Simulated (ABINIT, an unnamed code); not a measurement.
AlN (P6_3/mmc), treated twice.

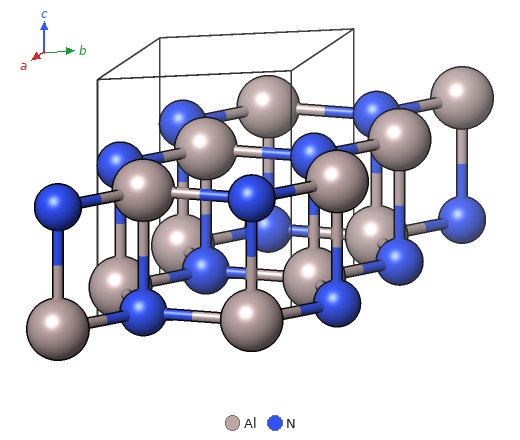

The structure (aluminium light grey, nitrogen blue). 3×2×1 cells are drawn.

It takes space group P6_3/mmc (No. 194, hexagonal). The conventional cell has a = 3.312 Å, b = 3.312 Å, c = 4.188 Å, α = 90.00°, β = 90.00°, γ = 120.00°. Nearest to Al lie 5 N at 1.91 to 2.09 Å. N has 5 Al at 1.91 to 2.09 Å nearest. Farther neighbours and most contacts between anions are not listed.

```xyz
4
Lattice="3.3121 0.0000 0.0000 -1.6561 2.8684 0.0000 0.0000 0.0000 4.1876" Properties=species:S:1:pos:R:3 pbc="T T T"
Al    0.0000    1.9123    3.1407
Al    1.6561    0.9561    1.0469
N     0.0000    1.9123    1.0469
N     1.6561    0.9561    3.1407
```

The cell and positions are those that the Materials Project relaxed with its own functionals (PBE, PBE+U or r2SCAN), kept fixed. This is not the form that AlN usually takes at ambient conditions.

The first (ABINIT, G0W0 on LDA, norm-conserving files, 3×3×2 mesh, 34 bands, screening to 114.3 eV, Godby-Needs plasmon pole) moved the gap on the mesh from 3.30 eV to 4.40 eV.

**Question.** What gap does the second give (ABINIT, one-shot COHSEX on LDA, norm-conserving files, 3×3×2 mesh, 34 bands, screening to 114.3 eV, static)?

5.62 eV, that is +1.22 eV from the first. The static limit lacks the factor Z and usually overshoots.

In the one-shot COHSEX run levels were corrected at 1 k point alone, so a gap called «on the mesh» is the least over those, and an edge elsewhere would be missed.

The 3×3×2 mesh is coarse for this cell, which bears on the long-range parts of exchange and screening.

Wall times in the study that this comes from, which may hold more runs than are used here (ABINIT, LDA, AlN, 4 atoms, cutoff 36 Ha), all on 1 thread of Arm Neoverse V1, shared host:

| run | k-mesh | bands | screening cutoff | frequencies | wall time |
| --- | --- | --- | --- | --- | --- |
| SCF | 6×6×6 | – | – | – | 30 s |
| states at fixed density | 3×3×2 | 78 | – | – | 28 s |
| screening | 3×3×2 | 34 | 4.2 Ha | plasmon pole | 5.4 s |
| G0W0 self-energy | 3×3×2 | 34 | 4.2 Ha | plasmon pole | 2.9 s |
| one-shot COHSEX self-energy | 3×3×2 | 34 | 4.2 Ha | – | 2.2 s |

Each time is that of one step. Some steps read the files of earlier runs, which need not all be listed here.

[Paths, hosts, dates, memory and timing lines, banners, echoed tables and standing remarks are left out of the program output.]

[Logs are printed without paths, hosts, clocks, repeated set-up lines and the standing remarks that a program may print on its own settings, such as how far it seeks lower states.]

[Runs of the session that timed out or met a known fault of the program may be left out.]

[Hosts, paths, dates, database ids (printed as entryN), source tags and the programs' standing remarks are cut or masked in the printed files.]

[G0W0 gaps are taken among the corrected bands and points alone; a level outside them can change the order at an edge.]

[Where the unnamed code stands beside ABINIT at settings called matched, ABINIT's density can come from a denser mesh and the files from another edition; pairs whose starting gaps differed by over 0.03 eV were left out, so agreement reads better than it is.]
